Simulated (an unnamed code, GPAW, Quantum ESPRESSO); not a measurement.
# Monolayer T-TiI2: surface electronic structure, part 6 of 7

Aim: the bands that angle-resolved photoemission would see on monolayer T-TiI2, and the vacuum level. Spin–orbit coupling is left out of the bands unless a step names it.

unnamed code, Quantum ESPRESSO 7.5 and GPAW 26.7.0; DFT, LDA, plane-wave PAW, default files, scalar-relativistic (the session's first sound run).

So far, work function, upper face (eV): step 3 (relaxing the atoms, LDA) 3.72; step 4 (layer-resolved bands, DOS and potential, LDA) 3.72; step 5 (with PBEsol) 3.51; step 7 (Quantum ESPRESSO: planar potential) 3.74.

## (9) Quantum ESPRESSO: bands

Level of this step: DFT, LDA, plane waves, ultrasoft GBRV pseudopotentials, scalar-relativistic (Quantum ESPRESSO).

The bands are solved at chosen points on the fixed potential, and their plane-wave coefficients give each state's share by layer.

Contents of bands.in:

```
&control
  calculation = 'bands'
  prefix = 'pes'
  outdir = './tmp'
  pseudo_dir = './pp'
  verbosity = 'high'
/
&system
  ibrav = 0
  nat = 3
  ntyp = 2
  ecutwfc = 40.0
  ecutrho = 200.0
  occupations = 'smearing'
  nbnd = 21
  smearing = 'fd'
  degauss = 0.00367
/
&electrons
  conv_thr = 1.8e-08
  mixing_beta = 0.3
  electron_maxstep = 120
  mixing_mode = 'local-TF'
  diago_full_acc = .true.
/
ATOMIC_SPECIES
I 126.9045 i_lda_v1.uspp.F.UPF
Ti 47.8670 ti_lda_v1.4.uspp.F.UPF
CELL_PARAMETERS angstrom
 3.860439905 -0.000000000 0.000000000
 -1.930219952 3.343239027 0.000000000
 0.000000000 0.000000000 18.526505785
ATOMIC_POSITIONS crystal
I 0.333333333 0.666666667 0.589723053
Ti -0.000000000 -0.000000000 0.500000000
I 0.666666667 0.333333333 0.410276947
K_POINTS crystal
48
 0.33333333 0.33333333 0.00000000 1
 0.31666667 0.31666667 0.00000000 1
 0.30000000 0.30000000 0.00000000 1
 0.28333333 0.28333333 0.00000000 1
 0.26666667 0.26666667 0.00000000 1
 0.25000000 0.25000000 0.00000000 1
 ! [... 40 more points ...]
 0.36666667 0.26666667 0.00000000 1
 0.35000000 0.30000000 0.00000000 1
```

Launch:

```console
$ OMP_NUM_THREADS=1 mpirun -n 4 pw.x -nk 4 -in bands.in > bands.out
```

The log of the run:

```text
[banner, memory and clock lines left out]
Program PWSCF v.7.5 starts

          URL

     Atomic positions and unit cell read from directory:
     ./tmp/pes.save/

     Message from routine setup:
     using ibrav=0 with symmetry is DISCOURAGED, use correct ibrav instead

     G-vector sticks info

     bravais-lattice index     =            0
     lattice parameter (alat)  =       7.2952  a.u.
     unit-cell volume          =    1613.5943 (a.u.)^3
     number of atoms/cell      =            3
     number of atomic types    =            2
     number of electrons       =        26.00
     number of Kohn-Sham states=           21
     kinetic-energy cutoff     =      40.0000  Ry
     charge density cutoff     =     200.0000  Ry
     Exchange-correlation=  SLA  PZ   NOGX NOGC
                           (   1   1   0   0   0   0   0)

     celldm(1)=   7.295174  celldm(2)=   0.000000  celldm(3)=   0.000000
     celldm(4)=   0.000000  celldm(5)=   0.000000  celldm(6)=   0.000000

     crystal axes: (cart. coord. in units of alat)
               a(1) = (   1.000000  -0.000000   0.000000 )
               a(2) = (  -0.500000   0.866025   0.000000 )
               a(3) = (   0.000000   0.000000   4.799066 )

     reciprocal axes: (cart. coord. in units 2 pi/alat)
               b(1) = (  1.000000  0.577350 -0.000000 )
               b(2) = (  0.000000  1.154701 -0.000000 )
               b(3) = ( -0.000000 -0.000000  0.208374 )

     PseudoPot. # 1 for I  read from file:
     ./pp/i_lda_v1.uspp.F.UPF
     Pseudo is Ultrasoft + core correction, Zval =  7.0
     Generated by new atomic code, or converted to UPF format
     Using radial grid of  893 points,  6 beta functions with:
                l(1) =   0
                l(2) =   0
                l(3) =   1
                l(4) =   1
                l(5) =   2
                l(6) =   2
     Q(r) pseudized with  8 coefficients,  rinner =    1.500   1.500   1.500
                                                       1.500   1.500

     PseudoPot. # 2 for Ti read from file:
     ./pp/ti_lda_v1.4.uspp.F.UPF
     Pseudo is Ultrasoft + core correction, Zval = 12.0
     Generated by new atomic code, or converted to UPF format
     Using radial grid of  851 points,  6 beta functions with:
                l(1) =   0
                l(2) =   0
                l(3) =   1
                l(4) =   1
                l(5) =   2
                l(6) =   2
     Q(r) pseudized with  6 coefficients,  rinner =    1.000   1.000   1.000
                                                       1.000   1.000

     atomic species   valence    mass     pseudopotential
     I                 7.00   126.90450     I ( 1.00)
     Ti               12.00    47.86700     Ti( 1.00)

     12 Sym. Ops., with inversion, found

                                    s                        frac. trans.

      isym =  1     identity

 cryst.   s( 1) = (     1          0          0      )
                  (     0          1          0      )
                  (     0          0          1      )

 cart.    s( 1) = (  1.0000000 -0.0000000  0.0000000 )
                  (  0.0000000  1.0000000  0.0000000 )
                  (  0.0000000  0.0000000  1.0000000 )

      isym =  2     180 deg rotation - cart. axis [1,0,0]

 cryst.   s( 2) = (     1          0          0      )
                  (    -1         -1          0      )
                  (     0          0         -1      )

 cart.    s( 2) = (  1.0000000 -0.0000000  0.0000000 )
                  (  0.0000000 -1.0000000  0.0000000 )
                  (  0.0000000  0.0000000 -1.0000000 )

      isym =  3     120 deg rotation - cryst. axis [0,0,1]

 cryst.   s( 3) = (     0          1          0      )
                  (    -1         -1          0      )
                  (     0          0          1      )

 cart.    s( 3) = ( -0.5000000 -0.8660254  0.0000000 )
                  (  0.8660254 -0.5000000  0.0000000 )
                  (  0.0000000  0.0000000  1.0000000 )

      isym =  4     120 deg rotation - cryst. axis [0,0,-1]

 cryst.   s( 4) = (    -1         -1          0      )
                  (     1          0          0      )
                  (     0          0          1      )

 cart.    s( 4) = ( -0.5000000  0.8660254  0.0000000 )
                  ( -0.8660254 -0.5000000  0.0000000 )
                  (  0.0000000  0.0000000  1.0000000 )

      isym =  5     180 deg rotation - cryst. axis [0,1,0]

 cryst.   s( 5) = (    -1         -1          0      )
[...]
cart.    s( 5) = ( -0.5000000 -0.8660254  0.0000000 )
[...]
isym =  6     180 deg rotation - cryst. axis [1,1,0]

 cryst.   s( 6) = (     0          1          0      )
[...]
cart.    s( 6) = ( -0.5000000  0.8660254  0.0000000 )
[...]
isym =  7     inversion

 cryst.   s( 7) = (    -1          0          0      )
[...]
cart.    s( 7) = ( -1.0000000  0.0000000  0.0000000 )
[...]
isym =  8     inv. 180 deg rotation - cart. axis [1,0,0]

 cryst.   s( 8) = (    -1          0          0      )
[...]
cart.    s( 8) = ( -1.0000000  0.0000000  0.0000000 )
[...]
isym =  9     inv. 120 deg rotation - cryst. axis [0,0,1]

 cryst.   s( 9) = (     0         -1          0      )
[...]
cart.    s( 9) = (  0.5000000  0.8660254  0.0000000 )
[...]
isym = 10     inv. 120 deg rotation - cryst. axis [0,0,-1]

 cryst.   s(10) = (     1          1          0      )
[...]
cart.    s(10) = (  0.5000000 -0.8660254  0.0000000 )
[...]
isym = 11     inv. 180 deg rotation - cryst. axis [0,1,0]

 cryst.   s(11) = (     1          1          0      )
                  (     0         -1          0      )
                  (     0          0          1      )

 cart.    s(11) = (  0.5000000  0.8660254  0.0000000 )
                  (  0.8660254 -0.5000000  0.0000000 )
                  (  0.0000000  0.0000000  1.0000000 )

      isym = 12     inv. 180 deg rotation - cryst. axis [1,1,0]

 cryst.   s(12) = (     0         -1          0      )
                  (    -1          0          0      )
                  (     0          0          1      )

 cart.    s(12) = (  0.5000000 -0.8660254  0.0000000 )
                  ( -0.8660254 -0.5000000  0.0000000 )
                  (  0.0000000  0.0000000  1.0000000 )

   Cartesian axes

     site n.     atom                  positions (alat units)
         1        I      tau(   1) = (  -0.0000000   0.5773503   2.8301198  )
[...]
k(   11) = (   0.1666667   0.2886751   0.0000000), wk =   0.0416667
        k(   12) = (   0.1500000   0.2598076   0.0000000), wk =   0.0416667
        k(   13) = (   0.1333333   0.2309401   0.0000000), wk =   0.0416667
        k(   14) = (   0.1166667   0.2020726   0.0000000), wk =   0.0416667
        k(   15) = (   0.1000000   0.1732051   0.0000000), wk =   0.0416667
        k(   16) = (   0.0833333   0.1443376   0.0000000), wk =   0.0416667
[...]
cryst. coord.
[...]
k(   41) = (   0.4666667   0.0666667   0.0000000), wk =   0.0416667
        k(   42) = (   0.4500000   0.1000000   0.0000000), wk =   0.0416667
        k(   43) = (   0.4333333   0.1333333   0.0000000), wk =   0.0416667
        k(   44) = (   0.4166667   0.1666667   0.0000000), wk =   0.0416667
        k(   45) = (   0.4000000   0.2000000   0.0000000), wk =   0.0416667
        k(   46) = (   0.3833333   0.2333333   0.0000000), wk =   0.0416667
        k(   47) = (   0.3666667   0.2666667   0.0000000), wk =   0.0416667
        k(   48) = (   0.3500000   0.3000000   0.0000000), wk =   0.0416667

     Dense  grid:    77257 G-vectors     FFT dimensions: (  36,  36, 160)

     Smooth grid:    55203 G-vectors     FFT dimensions: (  30,  30, 144)

     Check: negative core charge=   -0.000003

     The potential is recalculated from file :
     ./tmp/pes.save/charge-density

     negative rho (up, down):  3.147E-03 0.000E+00
     Starting wfcs are   18 randomized atomic wfcs +    3 random wfcs

     Band Structure Calculation
     Davidson diagonalization with overlap

     Computing kpt #:     1  of    12 on this pool

     Computing kpt #:     2  of    12 on this pool

     Computing kpt #:     3  of    12 on this pool

     Computing kpt #:     4  of    12 on this pool

     Computing kpt #:     5  of    12 on this pool

     Computing kpt #:     6  of    12 on this pool

     Computing kpt #:     7  of    12 on this pool

     Computing kpt #:     8  of    12 on this pool

     Computing kpt #:     9  of    12 on this pool

     Computing kpt #:    10  of    12 on this pool

     Computing kpt #:    11  of    12 on this pool

     Computing kpt #:    12  of    12 on this pool

     ethr =  6.92E-11,  avg # of iterations = 49.1

     End of band structure calculation

          k = 0.3333 0.5774 0.0000 (  6864 PWs)   bands (ev):

   -56.4070 -33.0697 -33.0697 -32.9284 -13.4257 -13.4257  -5.1753  -4.9592
    -4.9592  -4.1533  -3.5272  -3.5272   0.9309   1.0820   1.0820   2.0976
     2.0976   4.4252   5.3876   5.3876   6.3834

          k = 0.3167 0.5485 0.0000 (  6879 PWs)   bands (ev):

   -56.4070 -33.0717 -33.0676 -32.9284 -13.4362 -13.4225  -5.2418  -4.9761
    -4.8628  -4.1280  -3.5603  -3.4970   0.9010   1.0341   1.1515   2.0047
     2.1996   4.4299   5.3024   5.4190   6.4593

          k = 0.3000 0.5196 0.0000 (  6885 PWs)   bands (ev):

   -56.4070 -33.0732 -33.0654 -32.9285 -13.4579 -13.4243  -5.3249  -5.0048
    -4.7022  -4.0598  -3.6093  -3.4563   0.8529   0.9840   1.2231   1.9244
     2.3055   4.4490   5.1483   5.4593   6.6347

          k = 0.2833 0.4907 0.0000 (  6879 PWs)   bands (ev):

   -56.4071 -33.0742 -33.0632 -32.9288 -13.4917 -13.4317  -5.3740  -5.0309
    -4.5299  -3.9617  -3.6734  -3.4045   0.8047   0.9334   1.2748   1.8630
     2.4028   4.4868   4.9900   5.5016   6.6592

          k = 0.2667 0.4619 0.0000 (  6891 PWs)   bands (ev):

   -56.4072 -33.0746 -33.0610 -32.9292 -13.5377 -13.4452  -5.3823  -5.0435
    -4.3582  -3.8438  -3.7480  -3.3411   0.7576   0.8832   1.3058   1.8214
     2.4778   4.5445   4.8613   5.5342   6.3793

          k = 0.2500 0.4330 0.0000 (  6889 PWs)   bands (ev):

   -56.4073 -33.0745 -33.0589 -32.9296 -13.5956 -13.4648  -5.3496  -5.0362
    -4.2030  -3.8185  -3.7129  -3.2665   0.7103   0.8343   1.3239   1.7931
     2.5174   4.6207   4.7785   5.5290   6.1496

          k = 0.2333 0.4041 0.0000 (  6895 PWs)   bands (ev):

   -56.4075 -33.0737 -33.0569 -32.9302 -13.6641 -13.4902  -5.2793  -5.0057
    -4.1137  -3.8337  -3.5734  -3.1814   0.6623   0.7879   1.3388   1.7691
     2.5129   4.7098   4.7446   5.4460   6.0029

          k = 0.2167 0.3753 0.0000 (  6889 PWs)   bands (ev):

   -56.4077 -33.0724 -33.0549 -32.9309 -13.7414 -13.5209  -5.1797  -4.9508
    -4.1366  -3.7412  -3.4280  -3.0877   0.6153   0.7452   1.3546   1.7447
     2.4643   4.7470   4.7914   5.3069   5.9017

          k = 0.2000 0.3464 0.0000 (  6895 PWs)   bands (ev):

[...]
2.3793   4.7588   4.7960   5.2285   5.7633

          k = 0.1833 0.3175 0.0000 (  6903 PWs)   bands (ev):

[...]
2.2702   4.6682   4.7479   5.2899   5.5812

          k = 0.1667 0.2887 0.0000 (  6907 PWs)   bands (ev):

[...]
2.1499   4.4861   4.6942   5.3643   5.4374

          k = 0.1500 0.2598 0.0000 (  6915 PWs)   bands (ev):

[...]
2.0313   4.2973   4.6003   5.1783   5.5695

          k = 0.1333 0.2309 0.0000 (  6921 PWs)   bands (ev):

[...]
1.9276   4.1141   4.4828   4.9870   5.7120

          k = 0.1167 0.2021 0.0000 (  6901 PWs)   bands (ev):

[...]
1.9263   3.9392   4.3577   4.8028   5.6396

          k = 0.1000 0.1732 0.0000 (  6897 PWs)   bands (ev):

[...]
2.0046   3.7722   4.2361   4.6275   5.3344

          k = 0.0833 0.1443 0.0000 (  6915 PWs)   bands (ev):

[...]
2.0793   3.6118   4.1251   4.4638   5.0247

[...]
k = 0.4667 0.3464 0.0000 (  6900 PWs)   bands (ev):

[...]
2.5960   3.6592   4.0155   5.1396   5.9224

          k = 0.4500 0.3753 0.0000 (  6886 PWs)   bands (ev):

[...]
2.5764   3.7989   4.2074   5.3612   5.9477

          k = 0.4333 0.4041 0.0000 (  6872 PWs)   bands (ev):

[...]
2.5458   3.9659   4.4110   5.6657   5.8893

          k = 0.4167 0.4330 0.0000 (  6880 PWs)   bands (ev):

[...]
2.5024   4.1333   4.6144   5.7335   6.0268

          k = 0.4000 0.4619 0.0000 (  6894 PWs)   bands (ev):

   -56.4071 -33.0773 -33.0599 -32.9288 -13.4692 -13.4601  -5.6334  -5.0971
    -4.1982  -3.8105  -3.5673  -3.5008   0.4797   1.1997   1.2635   1.9288
     2.4449   4.2738   4.8162   5.5729   6.3948

          k = 0.3833 0.4907 0.0000 (  6898 PWs)   bands (ev):

   -56.4071 -33.0756 -33.0624 -32.9287 -13.4558 -13.4442  -5.5171  -5.0442
    -4.4413  -3.9404  -3.5667  -3.5017   0.6254   1.1859   1.2013   1.9199
     2.3731   4.3682   5.0146   5.4545   6.6766

          k = 0.3667 0.5196 0.0000 (  6884 PWs)   bands (ev):

   -56.4070 -33.0738 -33.0650 -32.9285 -13.4434 -13.4317  -5.3886  -4.9972
    -4.6686  -4.0511  -3.5608  -3.5019   0.7612   1.1379   1.1610   1.9485
     2.2884   4.4138   5.2000   5.3906   6.6432

          k = 0.3500 0.5485 0.0000 (  6866 PWs)   bands (ev):

   -56.4070 -33.0718 -33.0675 -32.9284 -13.4330 -13.4249  -5.2565  -4.9660
    -4.8612  -4.1267  -3.5481  -3.5088   0.8773   1.0839   1.1254   2.0105
     2.1946   4.4255   5.3437   5.3736   6.4633

     XML data file, pseudopotentials, collected wavefunctions

```

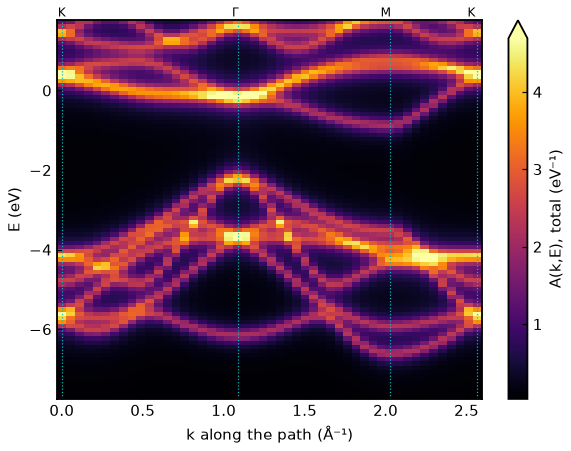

A(k,E), total over k along the path and E. Zero: Fermi level.

Peaks of A(k,E) at the labelled points: for each region the eleven nearest the zero at most, each over 6 % of that point's highest, and the highest may be left out; weight and spread sum the levels within three half widths or 0.3 eV, so near peaks share levels. Peaks of the spectral function, the first 40 of 52 rows:

```csv
point,weight on,E (eV),A (1/eV),weight near the peak,rms spread of levels (eV)
K,total,-5.62,5.072,3,0.102
K,total,-4.8,2.542,1,0
K,total,-4.16,4.419,2,0
K,total,0.42,5.475,3,0.071
K,total,1.46,4.383,2,0
K,top,-5.62,1.506,0.898,0.103
K,top,-4.8,0.913,0.375,0
K,top,-4.16,1.226,0.55,0
K,top,0.44,0.395,0.2,0.062
K,top,1.46,0.583,0.269,0
K,middle,-5.6,0.636,0.35,0.092
K,middle,-4.16,0.871,0.404,0
K,middle,0.42,3.498,1.911,0.07
K,middle,1.46,2.198,0.997,0
Γ,total,-6.16,2.158,1,0
Γ,total,-3.68,6.36,3,0.015
Γ,total,-2.22,4.359,2,0
Γ,total,-0.18,5.708,3,0.058
Γ,total,1.62,4.419,2,0
Γ,top,-6.16,0.541,0.25,0
Γ,top,-3.68,1.627,0.768,0.015
Γ,top,-2.22,1.554,0.721,0
Γ,top,-0.12,0.472,0.242,0.059
Γ,top,1.62,1.016,0.458,0
Γ,middle,-6.16,0.661,0.308,0
Γ,middle,-3.68,1.204,0.566,0.012
Γ,middle,-0.18,2.954,1.508,0.05
Γ,middle,1.62,1.852,0.858,0
M,total,-5.92,2.276,1,0
M,total,-4.22,3.95,3,0.172
M,total,-3.94,3.185,4,0.306
M,total,-3.54,2.611,2,0.194
M,total,-0.88,2.202,1,0
M,total,0.62,2.914,2,0.115
M,total,0.8,2.933,2,0.115
M,total,1.74,2.9,2,0.122
M,top,-6.62,0.668,0.296,0
M,top,-5.92,0.752,0.334,0
M,top,-4.22,1.117,0.848,0.172
M,top,-3.92,0.929,1.174,0.31
```

Levels are drawn here with a half width of 0.15 eV, so heights of A(k,E) don't compare between steps with other widths.

[end of part 6 of 7]

[Logs are printed without paths, hosts, clocks, repeated set-up lines and the standing remarks that a program may print on its own settings, such as how far it seeks lower states.]

[Hosts, paths, dates, database ids (printed as entryN), source tags and the programs' standing remarks are cut or masked in the printed files.]

[Maps of the electrostatic potential energy from the unnamed code leave out the sawtooth potential of an applied field or a dipole correction, so their vacuum need not be flat; work functions include it.]
